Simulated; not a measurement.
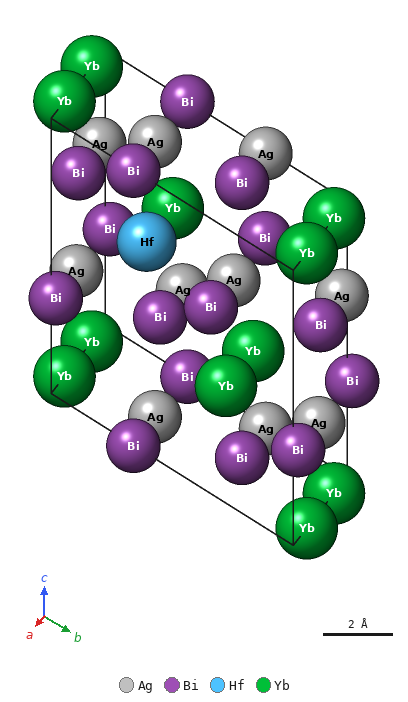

Figure 1. The structure as given in the input (spheres-only view of the cell of the calculation, seen slightly off an axis). An atom can appear more than once, as a periodic image.

## Single-point calculation of Yb$_{5}$HfAg$_{6}$Bi$_{6}$ (part 1 of 2)

Yb$_{5}$HfAg$_{6}$Bi$_{6}$ (defect cell, 18 atoms in the cell), computed with DFT, PBEsol, plane waves, PAW, no spin polarisation.

The structure derives from a Materials Project entry.

### Log
```
Engine: dft, x86_64-unknown-linux-gnu
Pseudopotentials: kind: paw
Pseudopotential: Ag, paw, valence charge 19, recommended cutoff 420 eV (normal), Ag.paw
Pseudopotential: Bi, paw, valence charge 15, recommended cutoff 420 eV (normal), Bi.paw
Pseudopotential: Hf, paw, valence charge 26, recommended cutoff 420 eV (normal), Hf.paw
Pseudopotential: Yb, paw, valence charge 24, recommended cutoff 420 eV (normal), Yb.paw
Functional definition: PBEsol
  exchange = pbesol_x
  correlation = pbesol_c
Crystal: 18 atoms, lattice volume = 449.763 Å³
Basis set: ecut = 420 eV, 8785 PW (Γ), exchange–correlation on 108×120×120 points (8 copies of the dense FFT grid, shifted against one another)
Bands: 210, of which v1, the nominal top of the filled ones, is band 175 counted from 1 (174 counted from 0)
Symmetry: 6 space group operations
Space group: P31m (ITA 157), of the structure as read, at distance tolerance 7.7e-5 Å
k-points: 7 of 27 (time reversal used)
Non-local potential: Ag, projectors of the file, l = 0: 3, l = 1: 2, l = 2: 2, l = 3: 1
Non-local potential: Bi, projectors of the file, l = 0: 2, l = 1: 2, l = 2: 2, l = 3: 2
Non-local potential: Hf, projectors of the file, l = 0: 3, l = 1: 2, l = 2: 2, l = 3: 3
Non-local potential: Yb, projectors of the file, l = 0: 3, l = 1: 2, l = 2: 2, l = 3: 3
PAW form: soft (Blöchl's): semilocal exchange-correlation on the pseudo side does not see the compensation charge
PAW frozen core: Ag, regenerated for the run's functional, and the local potential with it (the file was generated under x = pbe(κ = 0.804, μ = 0.2195149727645171), c = pbe(β = 0.06672455060314922))
PAW frozen core: Bi, regenerated for the run's functional, and the local potential with it (the file was generated under x = pbe(κ = 0.804, μ = 0.2195149727645171), c = pbe(β = 0.06672455060314922))
PAW frozen core: Hf, regenerated for the run's functional, and the local potential with it (the file was generated under x = pbe(κ = 0.804, μ = 0.2195149727645171), c = pbe(β = 0.06672455060314922))
PAW frozen core: Yb, regenerated for the run's functional, and the local potential with it (the file was generated under x = pbe(κ = 0.804, μ = 0.2195149727645171), c = pbe(β = 0.06672455060314922))
PAW one-centre angular grid: Ag, 590 points (default); XC on 64 Gauss nodes
PAW one-centre angular grid: Bi, 590 points (default); XC on 64 Gauss nodes
PAW one-centre angular grid: Hf, 590 points (default); XC on 64 Gauss nodes
PAW one-centre angular grid: Yb, 590 points (default); XC on 64 Gauss nodes
Initial density: superposition of atomic densities (neutral atoms: chi_scale 0, normalization atom), corrected by the library's trained network
Initial wavefunctions: pseudopotential atomic-orbital guess
Functional: x = pbesol(κ = 0.804, μ = 0.12345679012345678), c = pbesol(β = 0.046)
SCF iter   1: F=—  HF=-202573.271298 eV  |F-HF|=—  |Δ(HF+E_count)|=         —  Δρ=9.89e-3  dr2=6.47e-1  ethr=1.77e-3  ⟨swp⟩=5.4  Hψ=6041  notcnv=0  defer=93
preconditioner: auto → Resta (q_TF=auto, 2.617 Å⁻¹)  ε∞=6.3  [insulator: Δε(μ)=0.079 eV  Ē_g=12.865 eV  σ=0.050 eV  W_gap=0.62  n_scr=138 (ndim 8)  ℏωp=29.5 eV  f_vac=0.001  D(μ)=5.49/eV (n_scr^D=20)  ε∞_Penn≈6.3]
SCF iter   2: F=—  HF=-202573.189999 eV  |F-HF|=—  |Δ(HF+E_count)|=   8.13e-2  Δρ=2.93e-3  dr2=6.83e-2  ethr=1.85e-4  ⟨swp⟩=2.9  Hψ=2113  notcnv=0  defer=185
preconditioner: auto → Kerker (q_TF=auto, 2.617 Å⁻¹)  [metal: Δε(μ)=0.050 eV  Ē_g=12.868 eV  σ=0.050 eV  W_gap=0.47  n_scr=138 (ndim 8)  ℏωp=29.5 eV  f_vac=0.001  D(μ)=7.13/eV (n_scr^D=28)]
SCF iter   3: F=—  HF=-202573.177643 eV  |F-HF|=—  |Δ(HF+E_count)|=   1.24e-2  Δρ=9.11e-4  dr2=7.47e-3  ethr=1.95e-5  ⟨swp⟩=2.1  Hψ=2475  notcnv=0  defer=185
SCF iter   4: F=—  HF=-202573.176683 eV  |F-HF|=—  |Δ(HF+E_count)|=   9.59e-4  Δρ=4.10e-4  dr2=1.78e-3  ethr=2.13e-6  ⟨swp⟩=2.0  Hψ=1879  notcnv=0  defer=185
SCF iter   5: F=—  HF=-202573.176706 eV  |F-HF|=—  |Δ(HF+E_count)|=   2.29e-5  Δρ=1.99e-4  dr2=2.62e-4  ethr=5.08e-7  ⟨swp⟩=2.6  Hψ=2144  notcnv=0  defer=185
SCF iter   6: F=—  HF=-202573.176546 eV  |F-HF|=—  |Δ(HF+E_count)|=   1.60e-4  Δρ=9.61e-5  dr2=5.70e-5  ethr=7.49e-8  ⟨swp⟩=3.0  Hψ=2757  notcnv=0  defer=185
SCF iter   7: F=—  HF=-202573.176531 eV  |F-HF|=—  |Δ(HF+E_count)|=   1.52e-5  Δρ=5.38e-5  dr2=2.26e-5  ethr=1.63e-8  ⟨swp⟩=3.0  Hψ=2805  notcnv=0  defer=185
SCF iter   8: F=—  HF=-202573.176114 eV  |F-HF|=—  |Δ(HF+E_count)|=   4.17e-4  Δρ=2.27e-5  dr2=3.94e-6  ethr=6.47e-9  ⟨swp⟩=2.0  Hψ=2398  notcnv=0  defer=185
SCF iter   9: F=—  HF=-202573.176114 eV  |F-HF|=—  |Δ(HF+E_count)|=   2.63e-7  Δρ=8.74e-6  dr2=7.32e-7  ethr=1.13e-9  ⟨swp⟩=2.0  Hψ=2413  notcnv=0  defer=185
SCF iter  10: F=—  HF=-202573.176114 eV  |F-HF|=—  |Δ(HF+E_count)|=   8.73e-8  Δρ=3.66e-6  dr2=1.18e-7  ethr=2.09e-10  ⟨swp⟩=2.0  Hψ=2200  notcnv=0  defer=185
SCF iter  11: F=—  HF=-202573.176114 eV  |F-HF|=—  |Δ(HF+E_count)|=   1.94e-8  Δρ=1.44e-6  dr2=1.15e-8  ethr=3.38e-11  ⟨swp⟩=2.0  Hψ=2478  notcnv=0  defer=185
SCF iter  12: F=-202573.176114 eV  HF=-202573.176114 eV  |F-HF|=1.51e-9  |Δ(HF+E_count)|=   2.42e-9  Δρ=5.22e-7  dr2=1.66e-9  ethr=2.86e-12  ⟨swp⟩=12.3  Hψ=9540  notcnv=0
SCF 1 converged in 12 iterations: F = -202573.176114 eV  dr2 = 1.66e-9
  greatest PAW one-centre occupation: 1.001 electrons in one spin orbital (limit 2), on the Ag atom at site 2 (counted from 0), in its partial waves of l = 0
```

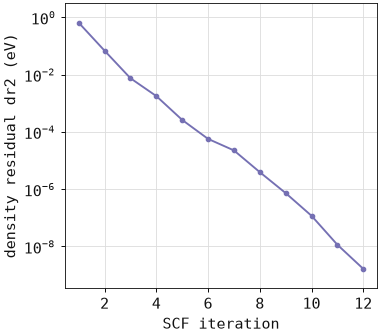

Figure 2. Convergence of the self-consistent field: density residual dr2 against the SCF iteration. The residual falls at every step.

```
SCF converged after 12 iterations
Free energy (F): -202573.176114 eV
Harris-Foulkes:  -202573.176114 eV  (|F-HF|=1.51e-9)
Internal energy: -202573.165853 eV  (E = F + TS)
E sigma→0 (E₀):  -202573.170983 eV
Entropy (-TS):   -0.010261 eV (-0.570 meV/atom)
Fermi energy:    14.511169 eV
--- Per-component energies (eV) ---
  E_band       = -1789.885691
  E_kinetic    = 7191.153617
  E_local      = -59693.325316  (includes V_loc(G=0)·N_el)
  E_nonlocal   = 5398.911374
  E_hartree    = 25535.823635
  E_xc         = -3111.747442
  E_vxc        = -3552.720307  (∫ρ·V_xc dr)
  E_paw        = -129063.522725  (= ΣΔE_a)
  E_vpaw       = -2205.557179  (= ΣTr[D̂ρ^β])
  E_aug_tail   = -0.001026  (compensation charges beyond the density's cutoff)
  E_ewald      = -48839.829979
  E_core_change = 9.372009  (= ΣΔE_core)
  E_smearing   = -0.010261  (= −TS)
  E_closure    = -0.000000  (closes the sum)
  Σ components = -202573.176114   (vs F -202573.176114, Δ=0.00e0)
--- Forces (eV/Å), atoms counted from 1 ---
  atom   1  Ag    -0.01619874    -0.00935235     0.00590508
  atom   2  Ag     0.01619874    -0.00935235     0.00590508
  atom   3  Ag     0.00000000     0.01870469     0.00590508
  atom   4  Ag    -0.00000000    -0.01490743    -0.00287639
  atom   5  Ag    -0.01291022     0.00745372    -0.00287639
  atom   6  Ag     0.01291022     0.00745372    -0.00287639
  atom   7  Bi     0.00739265     0.00426815    -0.00765575
  atom   8  Bi    -0.00739265     0.00426815    -0.00765575
  atom   9  Bi    -0.00000000    -0.00853629    -0.00765575
  atom  10  Bi     0.00000000     0.00905357     0.00601545
  atom  11  Bi     0.00784063    -0.00452679     0.00601545
  atom  12  Bi    -0.00784063    -0.00452679     0.00601545
  atom  13  Hf     0.00000000     0.00000000    -0.00496128
  atom  14  Yb     0.00000000     0.00000000     0.00468681
  atom  15  Yb    -0.00000000     0.00000000     0.00468681
  atom  16  Yb     0.00000000     0.00000000     0.00895158
  atom  17  Yb     0.00000000     0.00000000    -0.02649058
  atom  18  Yb     0.00000000     0.00000000     0.00895158
  max |Σ_I F_I| component: 9.91e-6 eV/Å
--- Band table (eV; the first three rows and the last of 7) ---
  k-point 0: bands = ["-78.3972", "-78.3972", "-78.3972", "-78.2744", "-78.2744", "-78.2744", "-49.0057", "-41.9392", "-41.9392", "-41.9391", "-41.9059", "-41.9058", "-41.9058", "-41.8408", "-41.8408", "-41.8408", "-41.8088", "-41.8087", "-41.8087", "-41.7970", "-41.7970", "-41.7970", "-41.7249", "-41.7248", "-41.7248", "-37.1394", "-37.1392", "-37.1391", "-37.1342", "-37.1340", "-17.6583", "-17.6583", "-17.4918", "-9.6647", "-9.6643", "-9.5882", "-9.5882", "-9.5861", "-9.5861", "-9.5748",
      "-9.5748", "-9.5715", "-9.5715", "-9.5650", "-9.5650", "-9.5435", "-9.4869", "-9.4801", "-8.3930", "-8.3919", "-8.3919", "-8.3908", "-8.3894", "-8.3894", "-8.3834", "-8.3834", "-8.3830", "-8.3827", "-8.3769", "-8.3769", "-8.3658", "-8.3657", "-8.3657", "-8.3643", "-8.3607", "-8.3607", "-8.3588", "-8.3524", "-8.3524", "-8.3516", "-8.3516", "-8.3515", "-8.3500", "-8.3500", "-8.3473", "-8.3470", "-8.3452", "-8.3452", "0.9770", "0.9796",
      "0.9987", "0.9987", "1.0313", "1.0313", "1.0430", "2.2880", "3.1148", "3.1208", "3.1208", "3.1577", "3.1577", "8.5242", "8.5242", "8.5909", "8.6290", "8.6290", "8.7367", "8.8370", "8.8414", "8.8414", "8.8549", "8.8549", "8.9085", "8.9495", "8.9938", "9.0716", "9.0716", "9.0864", "9.0886", "9.1446", "9.1556", "9.1556", "9.1586", "9.1586", "9.1603", "9.1950", "9.1950", "9.2740", "9.2740", "9.3372",
      "9.3372", "9.6427", "9.7265", "9.8753", "9.9267", "9.9267", "10.0491", "10.0491", "11.9170", "11.9932", "11.9932", "12.0037", "12.0037", "12.1851", "12.5988", "12.5988", "13.3388", "13.8161", "13.8161", "13.8768", "13.9284", "14.0495", "14.0636", "14.0636", "14.0787", "14.0787", "14.0896", "14.0896", "14.0908", "14.0911", "14.1055", "14.1055", "14.1098", "14.1151", "14.1151", "14.1221", "14.1238", "14.1277", "14.1277", "14.1299",
      "14.1332", "14.1332", "14.1380", "14.1434", "14.1465", "14.1469", "14.1596", "14.1648", "14.1648", "14.1698", "14.1698", "14.1749", "14.3837", "14.6620", "14.7795", "14.7795", "14.9208", "14.9718", "14.9718", "15.3606", "15.3619", "15.3619", "15.7969", "15.8362", "16.1964", "16.2629", "16.2629", "16.4718", "16.4718", "16.5567", "16.5567", "17.2092", "17.2092", "17.4265", "17.4265", "17.6300", "17.6300", "17.9355", "17.9355", "18.3631",
      "18.3631", "18.5591", "18.5592", "18.9066", "18.9066", "19.1092", "19.3240", "19.9439", "20.1514", "20.4198"]
```

The run behind this (18 atoms in its input) took 7.9 s of wall time on 8 threads of Intel Xeon 6975P-C (Granite Rapids), with a peak memory of 3.3 GiB. Command: `dft run input.yaml --threads 8 --pin off --max-ram 14336MiB --backend cpu --events-out ev --progress --plain --runs-dir out`. The host was shared with other jobs. The program was a development build.
